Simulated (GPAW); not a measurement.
## GaN (F-43m): refractive index against wavelength

The refractive index of GaN (F-43m) below the direct gap (1.74 eV on the mesh) is read from one computed spectrum, n = √(Re ε).

Cell: a, b, c = 3.187, 3.187, 3.187 Å (primitive vectors), 2 atoms.

Method: GPAW 26.7.0, LDA, RPA, k-mesh 13×13×13, local fields up to 50 eV, Lorentzian half width 0.15 eV.

Launch of the response step: `OMP_NUM_THREADS=1 python df.py`. The run took 19 s, its band step included, on 1 thread of Arm Neoverse V2 (shared host).

| wavelength (nm) | photon energy E (eV) | n |
| --- | --- | --- |
| 3000 | 0.413 | 2.4343 |
| 2000 | 0.620 | 2.4436 |
| 1550 | 0.800 | 2.4554 |
| 1310 | 0.946 | 2.4681 |
| 1064 | 1.165 | ? |

In the single-oscillator model n² − 1 = E₀E_d/(E₀² − E²), so 1/(n² − 1) = E₀/E_d − E²/(E₀E_d) is linear in E².

Working, on the rows shown:

| x = E² (eV²) | y = 1/(n² − 1) |
| --- | --- |
| 0.170801 | 0.203012 |
| 0.384302 | 0.201159 |
| 0.639837 | 0.198847 |
| 0.895757 | 0.196405 |

Means: x̄ = 0.52267, ȳ = 0.19986. Σ(x − x̄)(y − ȳ) = -0.002697, Σ(x − x̄)² = 0.2959. Slope = -0.002697 / 0.2959 = -0.009114; intercept = ȳ − slope · x̄ = 0.20462. Turned back into n, the line misses the rows shown by at most 0.0003.

**Question.** Fill in the last column of the withheld row.

**Answer.** At x = 1.3578 the line gives y = 0.19224, that is 2.4903. The run gave 2.4942, so the extrapolation is off by 0.0039, 6 % of the range in the table. Beyond its data the fit drifts from the curve.

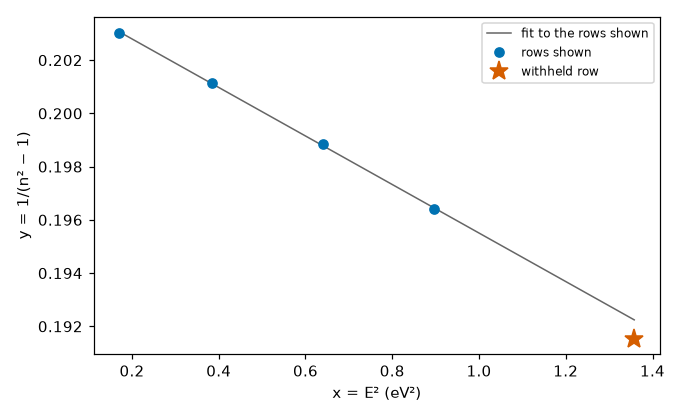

Refitted with all rows, the slope is -0.00967 and the intercept 0.20486. These give E₀ = √(intercept/−slope) = 4.60 eV and E_d = E₀/intercept = 22.5 eV; E₀ is 2.6 times the direct gap. The electronic limit at long wavelengths, without lattice vibrations, is n = √(1 + 1/intercept) = 2.425. Excitons are left out; LDA gaps are as a rule too small. The values come from a sum over the points of one k-mesh and carry its error, which grows as the direct gap shrinks. The local-field cutoff holds few shells of reciprocal vectors for this small cell, so ε∞ can read a few per cent high. Spin-orbit coupling is left out.
